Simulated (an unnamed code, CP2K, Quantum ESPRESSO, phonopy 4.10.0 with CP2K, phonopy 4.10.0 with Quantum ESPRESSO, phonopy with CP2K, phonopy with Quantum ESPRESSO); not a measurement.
**NbB2 (P6/mmm): what a setting does to phonons from forces**

Wanted: convergence of finite-displacement phonons of NbB2 (P6/mmm).

Main program and level: Quantum ESPRESSO 7.5; DFT LDA, scalar-relativistic, plane waves, JTH PAW pseudopotentials (first level).

The database entry behind the starting cell differs from later determinations by our own check (an axis about 1.2 % long against later determinations), so it need not match the best structure at ambient conditions.

### Step 1. Starting point

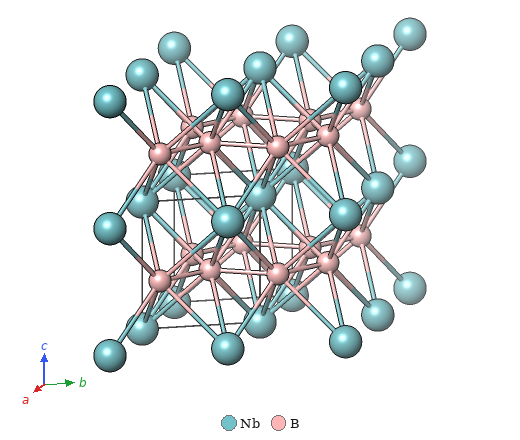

The cell as given, slightly off an axis (niobium teal, boron pink). 2×2×2 cells are drawn. Some periodic images of atoms are drawn too.

Structure file:

```cif
data_structure
_symmetry_space_group_name_H-M 'P6/mmm'
_symmetry_Int_Tables_number 191
_cell_length_a 3.0860
_cell_length_b 3.0860
_cell_length_c 3.3060
_cell_angle_alpha 90.000
_cell_angle_beta 90.000
_cell_angle_gamma 120.000
_cell_volume 27.27
loop_
_atom_site_label
_atom_site_type_symbol
_atom_site_symmetry_multiplicity
_atom_site_Wyckoff_symbol
_atom_site_fract_x
_atom_site_fract_y
_atom_site_fract_z
_atom_site_occupancy
Nb1 Nb 1 a 0.00000 0.00000 0.00000 1
B1 B 2 d 0.33333 0.66667 0.50000 1
```

### Step 2. A probe with smearing

A cheap run with smearing and empty bands tells whether the crystal has a gap, which sets the smearing width and the k meshes later on.

This step: DFT LDA, scalar-relativistic, plane waves, PAW; PAW set soft_1 (unnamed code).

Input file input.yaml:

```yaml
crystal:
  lattice:
    - [3.086, 0.0, 0.0]
    - [-1.543, 2.6725543961, 0.0]
    - [0.0, 0.0, 3.306]
  atoms:
    - { symbol: Nb, position: [0.0, 0.0, 0.0] }
    - { symbol: B, position: [0.3333333333, 0.6666666667, 0.5] }
    - { symbol: B, position: [0.6666666667, 0.3333333333, 0.5] }
kpoints:
  mp_grid: { grid: [6, 6, 6] }
hamiltonian:
  xc: lda
  pseudopotentials: { kind: paw, paw: { folder: soft_1 }, xc_functional: pbe }
scf:
  occupations: { method: gaussian, width: 0.1 }
output:
  forces: true
  stress: true
  eigenvalues: true
```

The run is started by

```
$ dft run input.yaml --threads 4 --pin off --max-ram 9216MiB --backend cpu --events-out ev --progress --plain --runs-dir out
```

Numbers of over 12 decimals in the logs are rounded to 6 here.

Log:

```text
Engine: dft, aarch64-unknown-linux-gnu
Pseudopotentials: kind: paw
Pseudopotential: Nb, paw, valence charge 13, recommended cutoff 420 eV (normal), soft_1/Nb.paw
Pseudopotential: B, paw, valence charge 3, recommended cutoff 420 eV (normal), soft_1/B.paw
Functional definition: SPW92
  exchange = slater_x
  correlation = pw_c
Crystal: 3 atoms, lattice volume = 27.266 Å³
Basis set: ecut = 420 eV, 551 PW (Γ)
Bands: 14, of which v1, the nominal top of the filled ones, is band 10 counted from 1 (9 counted from 0)
Symmetry: 24 space group operations
Space group: P6/mmm (ITA 191), of the structure as read, at distance tolerance 3.0e-5 Å
k-points: 28 of 216
Non-local potential: Nb, projectors of the file, l = 0: 3, l = 1: 2, l = 2: 2, l = 3: 1
Non-local potential: B, projectors of the file, l = 0: 2, l = 1: 2, l = 2: 1
PAW form: soft (Blöchl's): semilocal exchange-correlation on the pseudo side does not see the compensation charge
[...]
E_core_change = 0.517362  (= ΣΔE_core)
  E_smearing   = -0.005337  (= −TS)
  E_closure    = -0.000000  (closes the sum)
  Σ components = -4744.504923   (vs F -4744.504923, Δ=0.00e0)
--- Forces (eV/Å), atoms counted from 1 ---
  atom   1  Nb     0.00000000     0.00000000     0.00000000
  atom   2  B      0.00000000    -0.00000000    -0.00000000
  atom   3  B     -0.00000000     0.00000000     0.00000000
  max |Σ_I F_I| component: 9.25e-17 eV/Å
--- Stress (GPa, compression-positive) ---
       -4.742401      -0.000000      -0.000000
        0.000000      -4.742401      -0.000000
       -0.000000      -0.000000      -5.008996
  P = ⅓ Tr σ = -4.8313 GPa (-48.313 kbar)
--- Band table (eV; the first three rows and the last of 28) ---
  k-point 0: bands = [... 6 lower, 14.1350, 14.1678, 15.3235, 19.7879, 19.7879, 21.6155, 21.6155, 22.8220]
  k-point 1: bands = [... 6 lower, 14.4472, 14.4472, 16.4818, 18.5367, 18.5367, 20.7126, 20.7126, 22.9612]
  k-point 2: bands = [... 6 lower, 15.3586, 15.3586, 17.2110, 17.2110, 18.1406, 18.8447, 18.8447, 22.8217]
  k-point 27: bands = [... 6 lower, 12.3008, 14.1729, 14.1729, 20.7583, 23.2371, 23.2371, 23.6332, 23.6332]
[key lines of the parts left out:]
SCF converged after 7 iterations
Free energy (F): -4744.504923 eV
Fermi energy:    18.422899 eV
```

The job ended after 0.86 s (4 threads of Arm Neoverse V2, shared host; peak memory 0.26 GiB).

Worked out from the results:

```
pressure          : -4.831 GPa
volume per atom   : 9.089 Å³
gap on the k-mesh : 0 eV
```

No gap opens on this mesh, so smearing is kept; the start stands at -4.8 GPa.

### Step 3. The level's own cell, Quantum ESPRESSO LDA

A level has its own equilibrium cell, which is sought here; levels that aren't relaxed below take the first one's cell. Plane waves with JTH PAW potentials: the basis doesn't move with the atoms and converges with the cutoff.

This step: DFT LDA, scalar-relativistic, plane waves, JTH PAW pseudopotentials (Quantum ESPRESSO 7.5).

Input file relax.py:

```python
import os
import numpy as np
from ase.io import read, write
from ase.calculators.espresso import Espresso, EspressoProfile
from ase.constraints import FixSymmetry
from ase.optimize import BFGS
from ase.filters import FrechetCellFilter

def calculator(label):
    return Espresso(profile=EspressoProfile(command='mpirun -n 4 pw.x -nk 4', pseudo_dir=os.path.abspath('pseudo')), directory=label,
                    pseudopotentials={'Nb': 'Nb.upf', 'B': 'B.upf'}, kpts=(15, 15, 12),
                    input_data=dict(ecutwfc=54.0, ecutrho=270.0, occupations='smearing', smearing='fd', degauss=0.00735, conv_thr=1e-10,
                                    mixing_beta=0.7, electron_maxstep=200, tprnfor=True, tstress=True))

atoms = read('POSCAR')
atoms.set_constraint(FixSymmetry(atoms, symprec=1e-3))
atoms.calc = calculator('relax')
opt = BFGS(FrechetCellFilter(atoms), trajectory='relax.traj')
if not opt.run(fmax=0.002, steps=80):
    raise RuntimeError('relaxation not converged')
print('cell', atoms.cell.cellpar().round(4), 'volume per atom', round(atoms.get_volume() / len(atoms), 4))
```

Input file POSCAR:

```
Nb B 
 1.0000000000000000
     3.0859999999999999    0.0000000000000000    0.0000000000000000
    -1.5429999999999999    2.6725543960999998    0.0000000000000000
     0.0000000000000000    0.0000000000000000    3.3060000000000000
 Nb  B  
   1   2
Direct
  0.0000000000000000  0.0000000000000000  0.0000000000000000
  0.3333333332999999  0.6666666666999999  0.5000000000000000
  0.6666666667000000  0.3333333333000000  0.5000000000000000
```

The run is started by

```
$ python relax.py
```

Log:

```text
[clock times left out]
Step          Energy          fmax
BFGS:    0    -4737.644247        0.333396
BFGS:    1    -4737.647561        0.263391
BFGS:    2    -4737.652031        0.033000
BFGS:    3    -4737.652066        0.033613
BFGS:    4    -4737.652238        0.014284
BFGS:    5    -4737.652247        0.003445
BFGS:    6    -4737.652247        0.000213
cell [  3.0732   3.0732   3.2759  90.      90.     120.    ] volume per atom 8.9313
```

Relaxation path:

```tsv
step	energy less that of the first step (eV)	volume (Å³)
1	0.0000	27.27
2	-0.0033	27.15
3	-0.0078	26.79
4	-0.0078	26.79
5	-0.0080	26.81
6	-0.0080	26.80
7	-0.0080	26.79
```

```tsv
conventional cell, symmetrised	before	after	change
a (Å)	3.086	3.073	-0.4 %
b (Å)	3.086	3.073	-0.4 %
c (Å)	3.306	3.276	-0.9 %
volume (Å³/atom)	9.09	8.93	-1.7 %
```

The relaxed structure:

```
CELL_PARAMETERS angstrom
3.07317 0.00000 0.00000
-1.53658 2.66144 0.00000
0.00000 0.00000 3.27593
ATOMIC_POSITIONS crystal
Nb 0.00000 0.00000 0.00000
B 0.33333 0.66667 0.50000
B 0.66667 0.33333 0.50000
```

Worked out from the results:

```yaml
volume_per_atom: 8.931 Å³
```

The cutoff is raised for this step, since the stress converges more slowly than the forces and a low one would shrink the cell.

### Step 4. Displaced cells, Quantum ESPRESSO LDA (own cell)

At the zone centre all cells move alike, so single atoms of the unit cell are moved, by 0.02 Å along the few directions that symmetry leaves unlike. A plane-wave run of another program serves as the yardstick of the series.

Input file forces.py:

```python
import os
import numpy as np
from ase.io import read, write
from ase.calculators.espresso import Espresso, EspressoProfile
from glob import glob

def calculator(label):
    return Espresso(profile=EspressoProfile(command='mpirun -n 4 pw.x -nk 4', pseudo_dir=os.path.abspath('pseudo')), directory=label,
                    pseudopotentials={'Nb': 'Nb.upf', 'B': 'B.upf'}, kpts=(15, 15, 12),
                    input_data=dict(ecutwfc=40.0, ecutrho=200.0, occupations='smearing', smearing='fd', degauss=0.00735, conv_thr=1e-10,
                                    mixing_beta=0.7, electron_maxstep=200, tprnfor=True, tstress=False))

forces = []
for name in sorted(glob('POSCAR-*')):
    atoms = read(name, format='vasp')
    atoms.calc = calculator(name.replace('POSCAR', 'disp'))
    forces.append(atoms.get_forces())
    print(name, 'energy', round(atoms.get_potential_energy(), 6), 'eV  largest force', round(float(abs(forces[-1]).max()), 5), 'eV/A', flush=True)
np.save('forces.npy', np.array(forces))
```

Input file POSCAR:

```
Nb B 
 1.0000000000000000
     3.0731680741924694    0.0000000000000000    0.0000000000000000
    -1.5365840120962346    2.6614416367837355    0.0000000000000000
     0.0000000000000000    0.0000000000000000    3.2759292999999992
 Nb  B  
   1   2
Direct
  0.0000000000000000  0.0000000000000000  0.0000000000000000
  0.3333333333333333  0.6666666666666666  0.4999999999999999
  0.6666666666666665  0.3333333333333333  0.4999999999999999
```

Input file displace.py:

```python
import phonopy
from phonopy.interface.calculator import read_crystal_structure, write_supercells_with_displacements

cell, info = read_crystal_structure('POSCAR', interface_mode='vasp')
ph = phonopy.Phonopy(cell, supercell_matrix=[1, 1, 1], primitive_matrix='P')
ph.generate_displacements(distance=0.02)
write_supercells_with_displacements('vasp', ph.supercell, ph.supercells_with_displacements)
ph.save('phonopy_disp.yaml')
print(len(ph.supercells_with_displacements), 'displaced supercells of', len(ph.supercell), 'atoms')
```

The run is started by

```
$ python displace.py
$ python forces.py
```

Log:

```text
POSCAR-001 energy -4737.628551 eV  largest force 0.23173 eV/A
POSCAR-002 energy -4737.628762 eV  largest force 0.22202 eV/A
```

The largest force component is 0.23 eV/Å. The forces are taken at 40 Ry, well under the cutoff of the relaxation, so they carry a larger basis error.

### Step 5. From forces to phonons, Quantum ESPRESSO LDA (own cell)

Forces over shifts give the constants, symmetry fills in the rest, and the drift of the forces is removed so that the acoustic modes vanish at Γ.

Input file phonons.py:

```python
import numpy as np
import phonopy

ph = phonopy.load('phonopy_disp.yaml', produce_fc=False, is_nac=False)
f = np.load('forces.npy')
ph.forces = f - f.mean(axis=1, keepdims=True)
ph.produce_force_constants()
ph.symmetrize_force_constants()
ph.run_qpoints([[0, 0, 0]])
print('THz', np.round(ph.qpoints.frequencies[0], 3))
ph.set_irreps([0, 0, 0], degeneracy_tolerance=0.05)
ph.show_irreps()
```

The run is started by

```
$ python phonons.py
```

Log:

```text
THz [-0.     0.     0.    12.996 12.996 14.878 16.899 24.427 24.427]

-------------------------------
  Irreducible representations
-------------------------------
q-point: [0. 0. 0.]
Point group: 6/mmm
Point group at q-point: 6/mmm

Original rotation matrices:

     1         2         3         4         5         6
 --------  --------  --------  --------  --------  --------
  1  0  0  -1  0  0   1 -1  0  -1  1  0   0 -1  0   0  1  0
  0  1  0   0 -1  0   1  0  0  -1  0  0   1 -1  0  -1  1  0
  0  0  1   0  0 -1   0  0  1   0  0 -1   0  0  1   0  0 -1

     7         8         9        10        11        12
 --------  --------  --------  --------  --------  --------
 -1  0  0   1  0  0  -1  1  0   1 -1  0   0  1  0   0 -1  0
  0 -1  0   0  1  0  -1  0  0   1  0  0  -1  1  0   1 -1  0
  0  0  1   0  0 -1   0  0  1   0  0 -1   0  0  1   0  0 -1

    13        14        15        16        17        18
 --------  --------  --------  --------  --------  --------
  0 -1  0   0  1  0  -1  0  0   1  0  0  -1  1  0   1 -1  0
 -1  0  0   1  0  0  -1  1  0   1 -1  0   0  1  0   0 -1  0
  0  0 -1   0  0  1   0  0 -1   0  0  1   0  0 -1   0  0  1

    19        20        21        22        23        24
 --------  --------  --------  --------  --------  --------
  0  1  0   0 -1  0   1  0  0  -1  0  0   1 -1  0  -1  1  0
  1  0  0  -1  0  0   1 -1  0  -1  1  0   0 -1  0   0  1  0
  0  0 -1   0  0  1   0  0 -1   0  0  1   0  0 -1   0  0  1

Transformation matrix:

 1.000  0.000  0.000
 0.000  1.000  0.000
 0.000  0.000  1.000

Rotation matrices after transformation matrix:

     E         i        C6        S3        C3        S6
 --------  --------  --------  --------  --------  --------
  1  0  0  -1  0  0   1 -1  0  -1  1  0   0 -1  0   0  1  0
  0  1  0   0 -1  0   1  0  0  -1  0  0   1 -1  0  -1  1  0
  0  0  1   0  0 -1   0  0  1   0  0 -1   0  0  1   0  0 -1

    C2        sgh       C3        S6        C6        S3
 --------  --------  --------  --------  --------  --------
 -1  0  0   1  0  0  -1  1  0   1 -1  0   0  1  0   0 -1  0
  0 -1  0   0  1  0  -1  0  0   1  0  0  -1  1  0   1 -1  0
  0  0  1   0  0 -1   0  0  1   0  0 -1   0  0  1   0  0 -1

   C2''       sgv       C2'       sgd      C2''       sgv
 --------  --------  --------  --------  --------  --------
  0 -1  0   0  1  0  -1  0  0   1  0  0  -1  1  0   1 -1  0
 -1  0  0   1  0  0  -1  1  0   1 -1  0   0  1  0   0 -1  0
  0  0 -1   0  0  1   0  0 -1   0  0  1   0  0 -1   0  0  1

    C2'       sgd      C2''       sgv       C2'       sgd
 --------  --------  --------  --------  --------  --------
  0  1  0   0 -1  0   1  0  0  -1  0  0   1 -1  0  -1  1  0
  1  0  0  -1  0  0   1 -1  0  -1  1  0   0 -1  0   0  1  0
  0  0 -1   0  0  1   0  0 -1   0  0  1   0  0 -1   0  0  1

Character table:

  1 (  -0.000): Not found. Try adjusting tolerance value in IRREPS.
    ( 3,   0.0) ( 3, 180.0) ( 2,   0.0) ( 2, 180.0) ( 0,   0.0) ( 0,   0.0)
    ( 1, 180.0) ( 1,   0.0) ( 0,   0.0) ( 0,   0.0) ( 2,   0.0) ( 2, 180.0)
    ( 1, 180.0) ( 1,   0.0) ( 1, 180.0) ( 1,   0.0) ( 1, 180.0) ( 1,   0.0)
    ( 1, 180.0) ( 1,   0.0) ( 1, 180.0) ( 1,   0.0) ( 1, 180.0) ( 1,   0.0)

  4 (  12.996): E1u
    ( 2,   0.0) ( 2, 180.0) ( 1,   0.0) ( 1, 180.0) ( 1, 180.0) ( 1,   0.0)
    ( 2, 180.0) ( 2,   0.0) ( 1, 180.0) ( 1,   0.0) ( 1,   0.0) ( 1, 180.0)
    ( 0,   0.0) ( 0,   0.0) ( 0,   0.0) ( 0,   0.0) ( 0,   0.0) ( 0,   0.0)
    ( 0,   0.0) ( 0,   0.0) ( 0,   0.0) ( 0,   0.0) ( 0,   0.0) ( 0,   0.0)

  6 (  14.878): A2u
    ( 1,   0.0) ( 1, 180.0) ( 1,   0.0) ( 1, 180.0) ( 1,   0.0) ( 1, 180.0)
    ( 1,   0.0) ( 1, 180.0) ( 1,   0.0) ( 1, 180.0) ( 1,   0.0) ( 1, 180.0)
    ( 1, 180.0) ( 1,   0.0) ( 1, 180.0) ( 1,   0.0) ( 1, 180.0) ( 1,   0.0)
    ( 1, 180.0) ( 1,   0.0) ( 1, 180.0) ( 1,   0.0) ( 1, 180.0) ( 1,   0.0)

  7 (  16.899): B1g
    ( 1,   0.0) ( 1,   0.0) ( 1, 180.0) ( 1, 180.0) ( 1,   0.0) ( 1,   0.0)
    ( 1, 180.0) ( 1, 180.0) ( 1,   0.0) ( 1,   0.0) ( 1, 180.0) ( 1, 180.0)
    ( 1, 180.0) ( 1, 180.0) ( 1,   0.0) ( 1,   0.0) ( 1, 180.0) ( 1, 180.0)
    ( 1,   0.0) ( 1,   0.0) ( 1, 180.0) ( 1, 180.0) ( 1,   0.0) ( 1,   0.0)

  8 (  24.427): E2g
    ( 2,   0.0) ( 2,   0.0) ( 1, 180.0) ( 1, 180.0) ( 1, 180.0) ( 1, 180.0)
    ( 2,   0.0) ( 2,   0.0) ( 1, 180.0) ( 1, 180.0) ( 1, 180.0) ( 1, 180.0)
    ( 0,   0.0) ( 0,   0.0) ( 0,   0.0) ( 0,   0.0) ( 0,   0.0) ( 0,   0.0)
    ( 0,   0.0) ( 0,   0.0) ( 0,   0.0) ( 0,   0.0) ( 0,   0.0) ( 0,   0.0)
```

Numbers from this step:

```
highest optical zone-centre mode (no LO-TO term) : 814.8 cm⁻¹
lowest optical zone-centre mode                  : 433.5 cm⁻¹
```

No LO-TO term; unit eigenvectors of the mass-weighted matrix. The modes at Γ (shares of kinetic energy by element, %):

```tsv
mode	frequency (cm⁻¹)	Nb %	B %
1	0.0	81	19
2	0.0	81	19
3	0.0	81	19
4	433.5	19	81
5	433.5	19	81
6	496.3	19	81
7	563.7	0	100
8	814.8	0	100
9	814.8	0	100
```

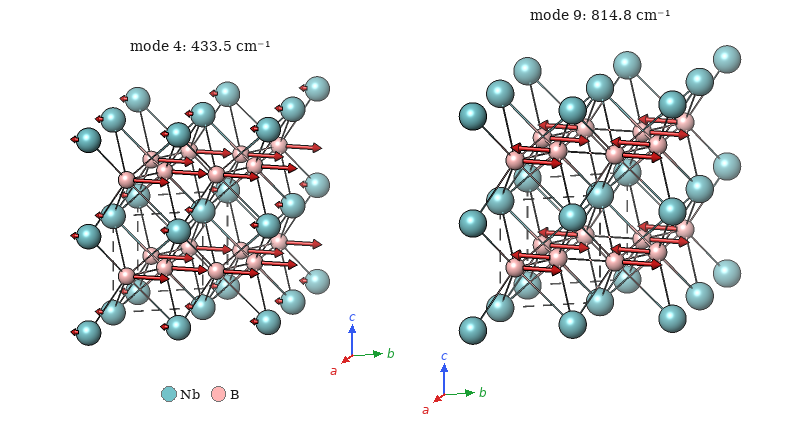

Displacement patterns of modes 4 and 9 at Γ; arrows are exaggerated. 2×2×2 cells are drawn. Some periodic images of atoms are drawn too.

The lowest optical mode at Γ lies at 434 cm⁻¹.

### Step 6. Displaced cells, k mesh 20×20×16

Forces are sums over the zone, so the k mesh is scanned at a fixed cell. Gaussian orbitals (DZVP-MOLOPT-SR-GTH) carry the states and a plane-wave grid the density; both limit the forces.

This step: DFT LDA, Gaussian and plane waves, DZVP-MOLOPT-SR-GTH basis, GTH pseudopotentials (CP2K 2026.2).

Input file forces.py:

```python
import os
import numpy as np
from ase.io import read, write
from ase.units import Rydberg
from ase.calculators.cp2k import CP2K
from glob import glob

INP = '''&FORCE_EVAL
 &DFT
  &XC
   &XC_FUNCTIONAL PADE
   &END
  &END
  &MGRID
   REL_CUTOFF 60
  &END
  &QS
   EPS_DEFAULT 1E-12
  &END
  &KPOINTS
   SCHEME MONKHORST-PACK 20 20 16
   GAMMA_CENTERED T
  &END
  &SCF
   EPS_SCF 2E-8
   SCF_GUESS ATOMIC
   ADDED_MOS 8
   &DIAGONALIZATION
   &END
   &MIXING
    METHOD BROYDEN_MIXING
    ALPHA 0.2
    NBUFFER 10
   &END
   &SMEAR
    METHOD FERMI_DIRAC
    ELECTRONIC_TEMPERATURE 1160
   &END
  &END
 &END
&END'''

def calculator(label):
    return CP2K(command='mpirun -n 4 cp2k.psmp -s', label=label, xc=None, basis_set='DZVP-MOLOPT-SR-GTH', basis_set_file='BASIS_MOLOPT',
                potential_file='GTH_POTENTIALS', pseudo_potential='GTH-PADE', cutoff=800 * Rydberg, max_scf=200,
                stress_tensor=False, print_level='MEDIUM', inp=INP)

forces = []
for name in sorted(glob('POSCAR-*')):
    atoms = read(name, format='vasp')
    atoms.calc = calculator(name.replace('POSCAR', 'disp'))
    forces.append(atoms.get_forces())
    print(name, 'energy', round(atoms.get_potential_energy(), 6), 'eV  largest force', round(float(abs(forces[-1]).max()), 5), 'eV/A', flush=True)
    atoms.calc.close()
np.save('forces.npy', np.array(forces))
```

POSCAR is that of step 4.

displace.py is that of step 4.

The run is started by

```
$ python displace.py
$ python forces.py
```

Log:

```text
POSCAR-001 energy -1711.398416 eV  largest force 0.21114 eV/A
```

The run was cut off at its time limit.

The time allotted to this level ran out, so this level gives no phonons.

### Step 7. Displaced cells, k mesh 5×5×4

forces.py: that of step 6 with these lines changed.

```diff
@@ -20,3 +20,3 @@
   &KPOINTS
-   SCHEME MONKHORST-PACK 20 20 16
+   SCHEME MONKHORST-PACK 5 5 4
    GAMMA_CENTERED T
```

POSCAR is that of step 6.

displace.py is that of step 6.

The run is started by

```
$ python displace.py
$ python forces.py
```

Log:

```text
POSCAR-001 energy -1711.438217 eV  largest force 0.20733 eV/A
POSCAR-002 energy -1711.438598 eV  largest force 0.22188 eV/A
```

The largest force components lie between 0.21 and 0.22 eV/Å.

### Step 8. From forces to phonons, k mesh 5×5×4

phonons.py is that of step 5.

The run is started by

```
$ python phonons.py
```

Log:

```text
THz [-0.     0.     0.    12.039 12.825 12.825 14.076 24.486 24.486]

-------------------------------
  Irreducible representations
-------------------------------
q-point: [0. 0. 0.]
Point group: 6/mmm
Point group at q-point: 6/mmm

Original rotation matrices:

     1         2         3         4         5         6
 --------  --------  --------  --------  --------  --------
  1  0  0  -1  0  0   1 -1  0  -1  1  0   0 -1  0   0  1  0
  0  1  0   0 -1  0   1  0  0  -1  0  0   1 -1  0  -1  1  0
  0  0  1   0  0 -1   0  0  1   0  0 -1   0  0  1   0  0 -1

     7         8         9        10        11        12
 --------  --------  --------  --------  --------  --------
[...]
13        14        15        16        17        18
 --------  --------  --------  --------  --------  --------
[...]
19        20        21        22        23        24
[...]
Transformation matrix:

 1.000  0.000  0.000
 0.000  1.000  0.000
 0.000  0.000  1.000

Rotation matrices after transformation matrix:

     E         i        C6        S3        C3        S6
[...]
C2        sgh       C3        S6        C6        S3
[...]
C2''       sgv       C2'       sgd      C2''       sgv
 --------  --------  --------  --------  --------  --------
[...]
C2'       sgd      C2''       sgv       C2'       sgd
 --------  --------  --------  --------  --------  --------
[...]
1  0  0  -1  0  0   1 -1  0  -1  1  0   0 -1  0   0  1  0
  0  0 -1   0  0  1   0  0 -1   0  0  1   0  0 -1   0  0  1

Character table:

  1 (   0.000): Not found. Try adjusting tolerance value in IRREPS.
    ( 3,   0.0) ( 3, 180.0) ( 2,   0.0) ( 2, 180.0) ( 0,   0.0) ( 0,   0.0)
    ( 1, 180.0) ( 1,   0.0) ( 0,   0.0) ( 0,   0.0) ( 2,   0.0) ( 2, 180.0)
    ( 1, 180.0) ( 1,   0.0) ( 1, 180.0) ( 1,   0.0) ( 1, 180.0) ( 1,   0.0)
[...]
4 (  12.039): B1g
[...]
5 (  12.825): E1u
[...]
7 (  14.076): A2u
[...]
8 (  24.486): E2g
[...]
( 0,   0.0) ( 0,   0.0) ( 0,   0.0) ( 0,   0.0) ( 0,   0.0) ( 0,   0.0)
    ( 0,   0.0) ( 0,   0.0) ( 0,   0.0) ( 0,   0.0) ( 0,   0.0) ( 0,   0.0)
```

The highest optical mode goes from 814.8 cm⁻¹ in the first run to 816.8 cm⁻¹ in the same cell.

[end of part 1 of 2]

[Host names and launcher messages were left out of these logs when they were recorded.]

[Logs are printed without paths, hosts, clocks, repeated set-up lines and the standing remarks that a program may print on its own settings, such as how far it seeks lower states.]

[Hosts, paths, dates, database ids (printed as entryN), source tags and the programs' standing remarks are cut or masked in the printed files.]
